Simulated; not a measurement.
# Meshes and cutoff for the phonons of NaCl (Pm-3m), part 2 of 4

How do the frequencies of NaCl (Pm-3m) move with q mesh, k mesh and cutoff?

DFT PBEsol, scalar-relativistic, plane waves, PAW; PAW set soft_1.

So far, highest frequency on the path or at a solved wavevector (cm⁻¹): step 3 (phonons on a q mesh) 230; step 4 (q mesh 2×2×2) 231. The relaxed cell has a = 3.447 Å (conventional setting).

### 6. Another q mesh, k-mesh 12×12×12, q mesh 6×6×6

The q mesh is changed to 6×6×6, to see how far the force constants must reach; the k mesh is 12×12×12, against 8×8×8 in the base run, so that the q mesh divides it.

File input.yaml:

```yaml
crystal:
  lattice:
    - [3.4472981023, 0.0, 0.0]
    - [0.0, 3.4472981023, 0.0]
    - [0.0, 0.0, 3.4472981023]
  atoms:
    - { symbol: Na, position: [0.0, 0.0, 0.0] }
    - { symbol: Cl, position: [0.5, 0.5, 0.5] }
kpoints:
  mp_grid: { grid: [12, 12, 12] }
hamiltonian:
  xc: pbesol
  pseudopotentials: { kind: paw, paw: { folder: soft_1 }, xc_functional: pbe }
scf:
  occupations: { method: fixed }
output:
  eigenvalues: true
phonons:
  method: dfpt
  qmesh: [6, 6, 6]
  temperatures: { t_max: 1000, t_step: 50 }
  qpath:
    path:
      - [[0.0, 0.0, 0.0], [0.0, 0.5, 0.0], [0.5, 0.5, 0.0], [0.0, 0.0, 0.0], [0.5, 0.5, 0.5], [0.0, 0.5, 0.0]]
      - [[0.5, 0.5, 0.5], [0.5, 0.5, 0.0]]
    npoints: 10
  non_analytic_term:
    high_frequency_dielectric_tensor: [[2.7875, 0.0, 0.0], [0.0, 2.7875, 0.0], [0.0, 0.0, 2.7875]]
    born_effective_charges:
      - { species: Na, tensor: [[1.1779, 0.0, 0.0], [0.0, 1.1779, 0.0], [0.0, 0.0, 1.1779]] }
      - { species: Cl, tensor: [[-1.1779, 0.0, 0.0], [0.0, -1.1779, 0.0], [0.0, 0.0, -1.1779]] }
    source: "zone-centre run at this cell"
```

Launch:

```sh
$ dft run input.yaml --threads 4 --pin off --max-ram 10240MiB --backend cpu --events-out ev --progress --plain --runs-dir out
```

Numbers of over 12 decimals in the logs are rounded to 6 here.

Output:

```text
[...]
Crystal: 2 atoms, lattice volume = 40.967 Å³
Basis set: ecut = 420 eV, 799 PW (Γ), exchange–correlation on 48×48×48 points (8 copies of the dense FFT grid, shifted against one another)
Bands: 12, of which v1, the nominal top of the filled ones, is band 8 counted from 1 (7 counted from 0)
Symmetry: 48 space group operations
k-points: 84 of 1728
[...]
k-point 83: bands = [... 4 lower, -9.8604, 0.6222, 0.6222, 0.6222, 9.5761, 9.5761, 9.5761, 14.7057]
[...]
ASR residual: 2.644e-4 → 0.000e0 eV/Å²; symmetrization residual: 2.329e-6 eV/Å²
  ASR residual per site (eV/Å²): 1.03e-4 2.64e-4
  Γ frequencies (cm⁻¹): 0.00 0.00 0.00 97.78 97.78 97.78
--- Phonons (arbitrary-q DFPT): 20 irreducible q on the 6×6×6 mesh ---
[...]
interpolated dispersion: 63 rows × 6 modes
[...]
[key lines of the parts left out:]
SCF converged after 8 iterations
Free energy (F): -2540.018213 eV
Fermi energy:    2.651591 eV
```

It took 6.1 min on 4 threads of Arm Neoverse V2, shared host; peak memory 2 GiB.

Frequencies (cm⁻¹) solved at each irreducible wavevector; negative means imaginary. Frequencies by wavevector, by row:

| q in reciprocal lattice units | star | mode 1 | mode 2 | mode 3 | mode 4 | mode 5 | mode 6 |
| --- | --- | --- | --- | --- | --- | --- | --- |
| 0 0 0 | 1 | 0 | 0 | 0 | 97.8 | 97.8 | 97.8 |
| 0 0 0.1667 | 6 | -10.4 | -10.4 | 90.7 | 91.4 | 91.4 | 230.2 |
| 0 0 0.3333 | 6 | -22.1 | -22.1 | 77.4 | 77.4 | 160.4 | 228.1 |
| 0 0 -0.5 | 3 | -28.8 | -28.8 | 70 | 70 | 193.6 | 219.7 |
| 0 0.1667 0.1667 | 12 | -20.2 | 83.8 | 85.6 | 88.6 | 117.8 | 213.4 |
| 0 0.1667 0.3333 | 24 | -35.7 | 73.3 | 84.7 | 108.7 | 155.6 | 206.7 |
| 0 0.1667 -0.5 | 12 | -43.6 | 67.3 | 91.8 | 92.7 | 189.2 | 197.2 |
| 0 0.3333 0.3333 | 12 | -55.9 | 65.4 | 126.7 | 142.5 | 157.2 | 178.4 |
| 0 0.3333 -0.5 | 12 | -64.7 | 61.6 | 126.1 | 150 | 161.5 | 179.2 |
| 0 -0.5 -0.5 | 3 | -73.5 | 58.6 | 139.7 | 139.7 | 173.6 | 173.6 |
| 0.1667 0.1667 0.1667 | 8 | 83.4 | 83.4 | 85.5 | 112 | 112 | 199 |
| 0.1667 0.1667 0.3333 | 24 | 81.6 | 82.5 | 99.1 | 108.5 | 150.7 | 191.9 |
| 0.1667 0.1667 -0.5 | 12 | 81.5 | 89.4 | 90.7 | 91.9 | 181.8 | 185 |
| 0.1667 0.3333 0.3333 | 24 | 75.2 | 93.8 | 126.6 | 138 | 153.1 | 171.1 |
| 0.1667 0.3333 -0.5 | 24 | 70.7 | 88.7 | 126 | 146.3 | 156.9 | 175.4 |
| 0.1667 -0.5 -0.5 | 6 | 61.9 | 87.5 | 140 | 140 | 169.9 | 169.9 |
| 0.3333 0.3333 0.3333 | 8 | 126.4 | 126.4 | 128.9 | 144 | 144 | 158.3 |
| 0.3333 0.3333 -0.5 | 12 | 125.7 | 126.4 | 138.9 | 139.5 | 148.4 | 166.8 |
| 0.3333 -0.5 -0.5 | 6 | 126.2 | 136.3 | 140.8 | 140.8 | 161.8 | 161.8 |
| -0.5 -0.5 -0.5 | 1 | 141.3 | 141.3 | 141.3 | 157.3 | 157.3 | 157.3 |

### 7. Comparing the runs

Times are for 4 threads of Arm Neoverse V2, shared host. The runs compared:

| no. | q mesh | k-mesh | lowest frequency on the path (cm⁻¹) | time | memory (GiB) |
| --- | --- | --- | --- | --- | --- |
| 1 | 2×2×2 | 8×8×8 | -73.49 | 9 s | 0.58 |
| 2 | 3×3×3 | 9×9×9 | -72.19 | 21 s | 0.79 |
| 3 | 6×6×6 | 12×12×12 | -73.47 | 6.1 min | 2.0 |

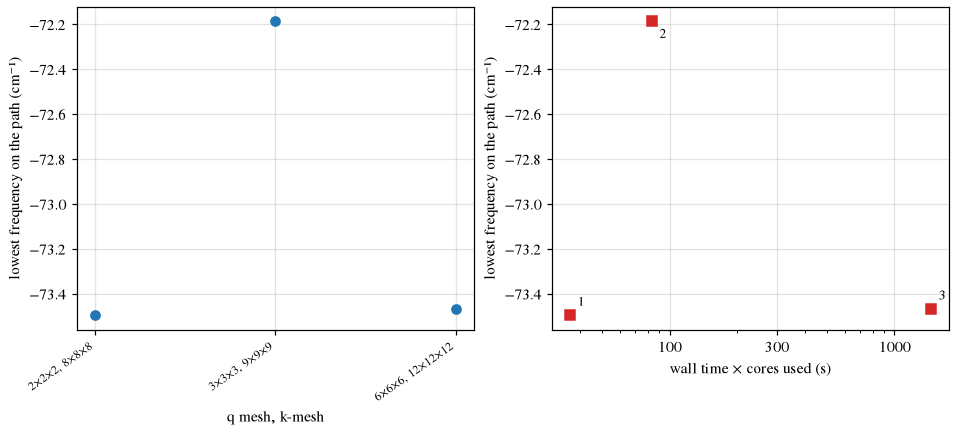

The series as plots; the last panel sets the first result against cost, with the runs numbered as in the table.

The phonon density of states has structure finer than the step of the table below, so its rows give means over 20 cm⁻¹, whole bins alone (the curve runs from -72.5 to 232 cm⁻¹). Peaks (cm⁻¹: height): 2×2×2, 8×8×8 142.5: 0.0521, 162.5: 0.0386; 3×3×3, 9×9×9 82.5: 0.0428, 127.5: 0.0488, 137.5: 0.0520, 177.5: 0.0414; 6×6×6, 12×12×12 142.5: 0.0540, 162.5: 0.0435.

The runs together. The phonon density of states by wavenumber; means over each step; values in 1/cm⁻¹/cell:

| wavenumber (cm⁻¹) | 2×2×2, 8×8×8 | 3×3×3, 9×9×9 | 6×6×6, 12×12×12 |
| --- | --- | --- | --- |
| -60 | 0.00402 | 0.00350 | 0.00315 |
| -40 | 0.00642 | 0.00549 | 0.00479 |
| -20 | 0.00733 | 0.00627 | 0.00561 |
| 0 | 0.00572 | 0.00610 | 0.00595 |
| 20 | 0.00627 | 0.00648 | 0.00637 |
| 40 | 0.00767 | 0.00744 | 0.00727 |
| 60 | 0.0172 | 0.0175 | 0.0177 |
| 80 | 0.0375 | 0.0384 | 0.0385 |
| 100 | 0.0370 | 0.0389 | 0.0395 |
| 120 | 0.0400 | 0.0447 | 0.0404 |
| 140 | 0.0476 | 0.0404 | 0.0448 |
| 160 | 0.0356 | 0.0294 | 0.0365 |
| 180 | 0.0257 | 0.0336 | 0.0289 |
| 200 | 0.0120 | 0.0127 | 0.0121 |
| 220 | 0.00936 | 0.00864 | 0.00790 |

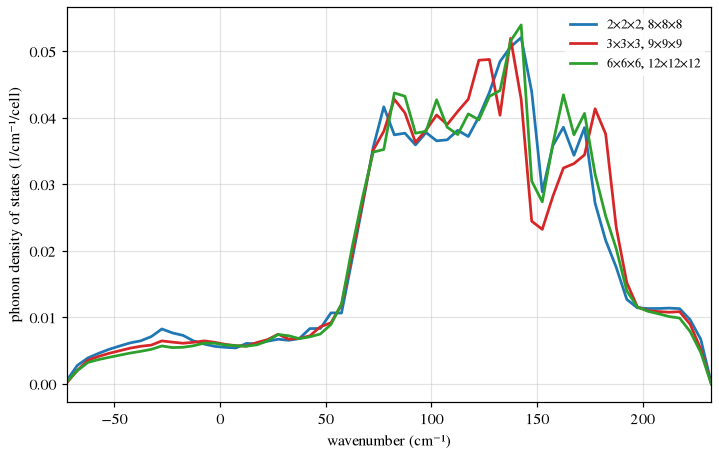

Phonon density of states against wavenumber.

The runs together, line Cl. The partial phonon density of states, Cl by wavenumber; read off at these points; values in 1/cm⁻¹/cell:

| wavenumber (cm⁻¹) | 2×2×2, 8×8×8 | 3×3×3, 9×9×9 | 6×6×6, 12×12×12 |
| --- | --- | --- | --- |
| -80.0 | 8.6e-6 | 3.3e-6 | 8.2e-6 |
| -60.0 | 0.00546 | 0.00504 | 0.00476 |
| -40.0 | 0.00668 | 0.00606 | 0.00556 |
| -20.0 | 0.00742 | 0.00498 | 0.00544 |
| 0.0 | 6.8e-4 | 2.2e-4 | 0.00124 |
| 20.0 | 0.00749 | 0.00672 | 0.00626 |
| 40.0 | 0.00354 | 0.00416 | 0.00294 |
| 56.5 | 0.0169 | 0.0119 | 0.00989 |
| 60.0 | 0.00895 | 0.0157 | 0.0147 |
| 80.0 | 0.0105 | 0.0122 | 0.00922 |
| 83.6 | 0.0177 | 0.0142 | 0.0139 |
| 100.0 | 0.0123 | 0.0131 | 0.0110 |
| 120.0 | 0.0171 | 0.0176 | 0.0152 |
| 140.0 | 0.0206 | 0.0180 | 0.0211 |
| 144.0 | 0.0166 | 0.0220 | 0.0211 |
| 160.0 | 0.0253 | 0.0225 | 0.0318 |
| 173.1 | 0.0293 | 0.0297 | 0.0317 |
| 180.0 | 0.0176 | 0.0342 | 0.0225 |
| 200.0 | 0.00348 | 0.00376 | 0.00435 |
| 220.0 | 0.00335 | 0.00286 | 0.00263 |
| 240.0 | 0 | 0 | 0 |

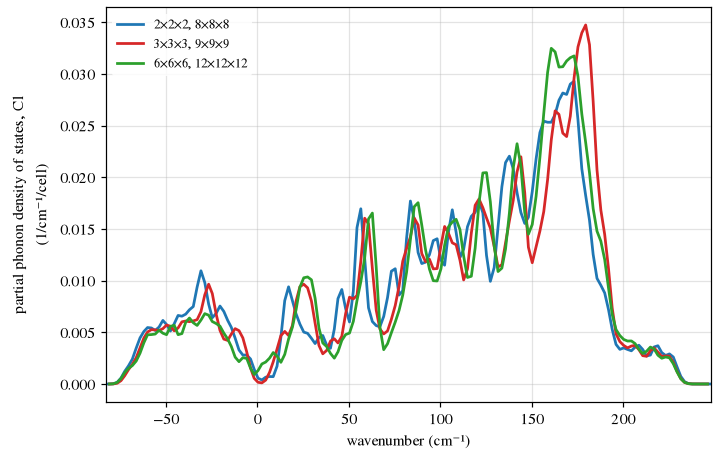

Partial phonon density of states, Cl, plotted against wavenumber.

### 8. Another k mesh, k-mesh 2×2×2, q mesh 2×2×2

The k mesh is changed to 2×2×2 on a small fixed q mesh, to find the coarsest that serves.

input.yaml, the sections that differ from step 6:

```yaml
kpoints:
  mp_grid: { grid: [2, 2, 2] }
phonons:
  method: dfpt
  dielectric: true
  rigid_motions: translations
  qmesh: [2, 2, 2]
  temperatures: { t_max: 1000, t_step: 50 }
  qpath:
    path:
      - [[0.0, 0.0, 0.0], [0.0, 0.5, 0.0], [0.5, 0.5, 0.0], [0.0, 0.0, 0.0], [0.5, 0.5, 0.5], [0.0, 0.5, 0.0]]
      - [[0.5, 0.5, 0.5], [0.5, 0.5, 0.0]]
    npoints: 10
# crystal, hamiltonian, scf, output: as in step 6
```

Output:

```text
[...]
Crystal: 2 atoms, lattice volume = 40.967 Å³
Basis set: ecut = 420 eV, 799 PW (Γ), exchange–correlation on 48×48×48 points (8 copies of the dense FFT grid, shifted against one another)
Bands: 12, of which v1, the nominal top of the filled ones, is band 8 counted from 1 (7 counted from 0)
Symmetry: 48 space group operations
k-points: 6 of 8 (irreducible under 8 space group operations)
[...]
SCF iter   1: F=—  HF=-2540.226843 eV  |F-HF|=—  |Δ(HF+E_count)|=         —  Δρ=7.22e-2  dr2=1.58e0  ethr=3.10e-3  ⟨swp⟩=4.5  Hψ=415  notcnv=0  defer=6
[...]
SCF iter   8: F=-2539.445924 eV  HF=-2539.445924 eV  |F-HF|=0.00e0  |Δ(HF+E_count)|=  8.83e-10  Δρ=1.75e-7  dr2=4.52e-12  ethr=1.00e-12  ⟨swp⟩=8.5  Hψ=466  notcnv=0
SCF 1 converged in 8 iterations: F = -2539.445924 eV  dr2 = 4.52e-12
[...]
DFPT response loops at Γ: preconditioner auto → none (the input reference at scf.mixing.eps_inf says where Resta's filter doesn't serve); β = 0.50; Broyden in place of MSR1
── the response to a field inside a basis, on 8×8×8 k-points: an SCF that follows is theirs, and a resumed run solves both again ──
Bands: 9, of which v1, the nominal top of the filled ones, is band 8 counted from 1 (7 counted from 0)
k-points: 20 of 512
[...]
Eigensolver: Dense (20 Hₖ)
SCF iter   1: F=—  HF=-2540.035402 eV  |F-HF|=—  |Δ(HF+E_count)|=         —  Δρ=9.00e-3  dr2=5.81e-2  ethr=1.00e-1
[...]
SCF iter   6: F=-2540.018103 eV  HF=-2540.018103 eV  |F-HF|=3.26e-9  |Δ(HF+E_count)|=   4.34e-7  Δρ=2.79e-6  dr2=2.46e-9  ethr=2.63e-9
SCF 1 converged in 6 iterations: F = -2540.018103 eV  dr2 = 2.46e-9
[...]
WARN: field response: ε∞ stands inside a basis, on 8×8×8 points; the force constants stand on the 2×2×2 k-mesh, whose period is 7.84 times the interband length at k = (0.0000, 0.0000, 0.0000), direct gap 4.360 eV, under 14: take them and everything formed from them as unconverged, and compare with a denser kpoints.mp_grid
[...]
SCF converged after 8 iterations
Free energy (F): -2539.445924 eV
[...]
Internal energy: -2539.445924 eV  (E = F + TS)
E sigma→0 (E₀):  -2539.445924 eV
Fermi energy:    2.959503 eV
[...]
--- Band table (eV; the first three rows and the last of 6) ---
  k-point 0: bands = [... 4 lower, -10.5664, 2.3985, 2.3985, 2.3985, 6.7587, 11.0735, 11.0735, 18.4655]
  k-point 1: bands = [... 4 lower, -10.1417, -0.3494, 2.6642, 2.6642, 9.6540, 11.6149, 13.0433, 14.4887]
  k-point 2: bands = [... 4 lower, -9.8293, 0.4147, 0.4147, 2.9595, 8.1058, 12.5617, 13.9766, 13.9766]
  k-point 5: bands = [... 4 lower, -9.5070, 0.8811, 0.8811, 0.8811, 9.6610, 9.6610, 9.6610, 14.6828]
--- Phonons (Γ-DFPT): 2 representative perturbations + reference, on 6 of 8 k-points (Σ response iterations 6) ---
  k mesh reduced under 8 symmetry operations, with k and −k counted as one. Each operation leaves every solved perturbation unchanged. A smaller set is not considered because the run solves the response to a homogeneous field
  ASR residual: 2.502e-4 → 0.000e0 eV/Å²; symmetrization residual: 2.064e-6 eV/Å²
  ASR residual per site (eV/Å²): 1.44e-4 2.50e-4
  Γ frequencies (cm⁻¹): 0.00 0.00 0.00 74.86 74.86 74.86
  ε∞ (high-frequency dielectric tensor):
        2.787589     0.000000    -0.000000
        0.000000     2.787589     0.000000
       -0.000000     0.000000     2.787589
  ε⁰ (static dielectric tensor: ions relaxed, cell fixed):
       24.129058    -0.000000     0.000000
       -0.000000    24.129058     0.000000
        0.000000     0.000000    24.129058
  ε⁰ − ε∞ (ionic part):
       21.341469    -0.000000     0.000000
       -0.000000    21.341469     0.000000
        0.000000     0.000000    21.341469
  softest optical mode at Γ: 74.86 cm⁻¹; the repairs (sum rule, projections) moved no ω² at Γ by more than (1.44 cm⁻¹)²
  Born effective charges Z* (e; rows j = field, columns β = displacement):
    site 0:
         1.17835   -0.00000    0.00000
         0.00000    1.17835    0.00000
         0.00000    0.00000    1.17835
    site 1:
        -1.17835    0.00000   -0.00000
        -0.00000   -1.17835    0.00000
         0.00000    0.00000   -1.17835
  Z* charge neutrality: 1.063e-3 e pre-enforcement
  solved inside a basis spanned on kpoints, on 8×8×8 k-points, its susceptibility summed on 10×10×10: ε∞ is read to err by 6.3e-3, Z* by 4.6e-2 e (field_mesh: kpoints solves on kpoints); Z* is corrected for what the basis lacks
  optical modes at Γ without the LO–TO term, one row a degenerate level:
      ω (cm⁻¹)  modes    IR ((D/Å)²/amu)
         74.86      3             6.8911
  optical modes at Γ + LO–TO along q̂ = [1.0000, 0.0000, 0.0000]:
      ω (cm⁻¹)  modes    IR ((D/Å)²/amu)
         74.86      2             4.5941
        220.24      1             2.2970
  optical modes at Γ + LO–TO along q̂ = [0.0000, 1.0000, 0.0000]:
      ω (cm⁻¹)  modes    IR ((D/Å)²/amu)
         74.86      2             4.5941
        220.24      1             2.2970
  optical modes at Γ + LO–TO along q̂ = [0.0000, 0.0000, 1.0000]:
      ω (cm⁻¹)  modes    IR ((D/Å)²/amu)
         74.86      2             4.5941
        220.24      1             2.2970
--- Phonons (arbitrary-q DFPT): 4 irreducible q on the 2×2×2 mesh ---
[...]
interpolated dispersion: 63 rows × 6 modes
[...]
```

Wall time 5.7 s (4 threads); peak memory 0.49 GiB.

The run finished; it serves as a test, and its numbers are not taken as the result.

### 9. Another k mesh, k-mesh 4×4×4, q mesh 2×2×2

The k mesh is changed to 4×4×4 on a small fixed q mesh, to find the coarsest that serves.

input.yaml, as its differences from that of step 8:

```diff
@@ -9,3 +9,3 @@
 kpoints:
-  mp_grid: { grid: [2, 2, 2] }
+  mp_grid: { grid: [4, 4, 4] }
 hamiltonian:
```

Output:

```text
[...]
Crystal: 2 atoms, lattice volume = 40.967 Å³
Basis set: ecut = 420 eV, 799 PW (Γ), exchange–correlation on 48×48×48 points (8 copies of the dense FFT grid, shifted against one another)
Bands: 12, of which v1, the nominal top of the filled ones, is band 8 counted from 1 (7 counted from 0)
Symmetry: 48 space group operations
k-points: 18 of 64 (irreducible under 8 space group operations, time reversal used)
[...]
SCF iter   1: F=—  HF=-2540.974086 eV  |F-HF|=—  |Δ(HF+E_count)|=         —  Δρ=7.60e-2  dr2=2.00e0  ethr=3.10e-3  ⟨swp⟩=4.4  Hψ=1247  notcnv=0  defer=25
[...]
SCF iter   8: F=-2540.007114 eV  HF=-2540.007114 eV  |F-HF|=4.55e-13  |Δ(HF+E_count)|=   1.89e-9  Δρ=1.73e-7  dr2=5.69e-12  ethr=1.00e-12  ⟨swp⟩=8.7  Hψ=1469  notcnv=0
SCF 1 converged in 8 iterations: F = -2540.007114 eV  dr2 = 5.69e-12
[...]
Bands: 9, of which v1, the nominal top of the filled ones, is band 8 counted from 1 (7 counted from 0)
k-points: 20 of 512
[...]
Eigensolver: Dense (20 Hₖ)
SCF iter   1: F=—  HF=-2540.016911 eV  |F-HF|=—  |Δ(HF+E_count)|=         —  Δρ=3.47e-4  dr2=8.62e-5  ethr=1.00e-1
[...]
SCF iter   4: F=-2540.016886 eV  HF=-2540.016886 eV  |F-HF|=2.26e-8  |Δ(HF+E_count)|=   2.35e-7  Δρ=1.86e-5  dr2=7.15e-8  ethr=3.27e-9
SCF 1 converged in 4 iterations: F = -2540.016886 eV  dr2 = 7.15e-8
[...]
SCF converged after 8 iterations
Free energy (F): -2540.007114 eV
[...]
Internal energy: -2540.007114 eV  (E = F + TS)
E sigma→0 (E₀):  -2540.007114 eV
Fermi energy:    2.663492 eV
[...]
--- Band table (eV; the first three rows and the last of 18) ---
  k-point 0: bands = [... 4 lower, -10.8756, 2.1222, 2.1222, 2.1222, 6.6519, 10.9435, 10.9435, 18.3010]
  k-point 1: bands = [... 4 lower, -10.6780, 0.5620, 2.2464, 2.2464, 8.0351, 11.6239, 11.9903, 15.6131]
  k-point 2: bands = [... 4 lower, -10.4625, -0.5555, 2.3783, 2.3783, 9.5339, 11.4697, 12.8828, 14.3867]
  k-point 17: bands = [... 4 lower, -9.8468, 0.6323, 0.6323, 0.6323, 9.5792, 9.5792, 9.5792, 14.7048]
[...]
ASR residual: 2.470e-4 → 0.000e0 eV/Å²; symmetrization residual: 2.339e-6 eV/Å²
  ASR residual per site (eV/Å²): 7.58e-5 2.47e-4
  Γ frequencies (cm⁻¹): 0.00 0.00 0.00 97.07 97.07 97.07
  ε∞ (high-frequency dielectric tensor):
        2.785674     0.000000     0.000000
        0.000000     2.785674     0.000000
        0.000000     0.000000     2.785674
  ε⁰ (static dielectric tensor: ions relaxed, cell fixed):
       15.465984    -0.000000     0.000000
       -0.000000    15.465984    -0.000000
        0.000000    -0.000000    15.465984
  ε⁰ − ε∞ (ionic part):
       12.680310    -0.000000     0.000000
       -0.000000    12.680310    -0.000000
        0.000000    -0.000000    12.680310
[...]
Born effective charges Z* (e; rows j = field, columns β = displacement):
    site 0:
         1.17784   -0.00000    0.00000
         0.00000    1.17784    0.00000
         0.00000    0.00000    1.17784
    site 1:
        -1.17784    0.00000    0.00000
        -0.00000   -1.17784    0.00000
         0.00000    0.00000   -1.17784
  Z* charge neutrality: 7.916e-4 e pre-enforcement
  solved inside a basis spanned on kpoints, on 8×8×8 k-points: ε∞ is read to err by 9.8e-3, Z* by 9.9e-3 e (field_mesh: kpoints solves on kpoints); Z* is corrected for what the basis lacks
  optical modes at Γ without the LO–TO term, one row a degenerate level:
      ω (cm⁻¹)  modes    IR ((D/Å)²/amu)
         97.07      3             6.8852
  optical modes at Γ + LO–TO along q̂ = [1.0000, 0.0000, 0.0000]:
      ω (cm⁻¹)  modes    IR ((D/Å)²/amu)
         97.07      2             4.5901
        228.73      1             2.2951
  optical modes at Γ + LO–TO along q̂ = [0.0000, 1.0000, 0.0000]:
      ω (cm⁻¹)  modes    IR ((D/Å)²/amu)
         97.07      2             4.5901
        228.73      1             2.2951
  optical modes at Γ + LO–TO along q̂ = [0.0000, 0.0000, 1.0000]:
      ω (cm⁻¹)  modes    IR ((D/Å)²/amu)
         97.07      2             4.5901
        228.73      1             2.2951
--- Phonons (arbitrary-q DFPT): 4 irreducible q on the 2×2×2 mesh ---
[...]
interpolated dispersion: 63 rows × 6 modes
[...]
```

The job ended after 5.8 s (4 threads; peak memory 0.47 GiB; 19 s of CPU time).

The run finished; it serves as a test, and its numbers are not taken as the result.

### 10. Another k mesh, k-mesh 6×6×6, q mesh 2×2×2

The k mesh is changed to 6×6×6 on a small fixed q mesh, to find the coarsest that serves.

input.yaml, as its differences from that of step 9:

```diff
@@ -9,3 +9,3 @@
 kpoints:
-  mp_grid: { grid: [4, 4, 4] }
+  mp_grid: { grid: [6, 6, 6] }
 hamiltonian:
```

Output:

```text
[...]
Crystal: 2 atoms, lattice volume = 40.967 Å³
Basis set: ecut = 420 eV, 799 PW (Γ), exchange–correlation on 48×48×48 points (8 copies of the dense FFT grid, shifted against one another)
Bands: 12, of which v1, the nominal top of the filled ones, is band 8 counted from 1 (7 counted from 0)
Symmetry: 48 space group operations
k-points: 40 of 216 (irreducible under 8 space group operations, time reversal used)
[...]
optical modes at Γ + LO–TO along q̂ = [0.0000, 1.0000, 0.0000]:
      ω (cm⁻¹)  modes    IR ((D/Å)²/amu)
         97.73      2             4.5905
        228.96      1             2.2953
  optical modes at Γ + LO–TO along q̂ = [0.0000, 0.0000, 1.0000]:
      ω (cm⁻¹)  modes    IR ((D/Å)²/amu)
         97.73      2             4.5905
        228.96      1             2.2953
--- Phonons (arbitrary-q DFPT): 4 irreducible q on the 2×2×2 mesh ---
[...]
interpolated dispersion: 63 rows × 6 modes
[...]
[key lines of the parts left out:]
SCF converged after 8 iterations
Free energy (F): -2540.017772 eV
Fermi energy:    2.652333 eV
```

The job ended after 8.5 s (4 threads; peak memory 0.53 GiB; 29 s of CPU time).

The highest optical mode at the zone centre (no LO-TO term) is 97.7 cm⁻¹, -0.0 cm⁻¹ against the base run.

The log warns of the k mesh: “the force constants stand on the 6×6×6 k-mesh, whose period is 13.92 times the interband length at k = (0.0000, 0.0000, 0.0000), direct gap 4.536 eV, under 14: take them and everything formed from them as unconverged”.

(Continued in part 3 of 4.)

[Logs are printed without paths, hosts, clocks, repeated set-up lines and the standing remarks that a program may print on its own settings, such as how far it seeks lower states.]

[Hosts, paths, dates, database ids (printed as entryN), source tags and the programs' standing remarks are cut or masked in the printed files.]
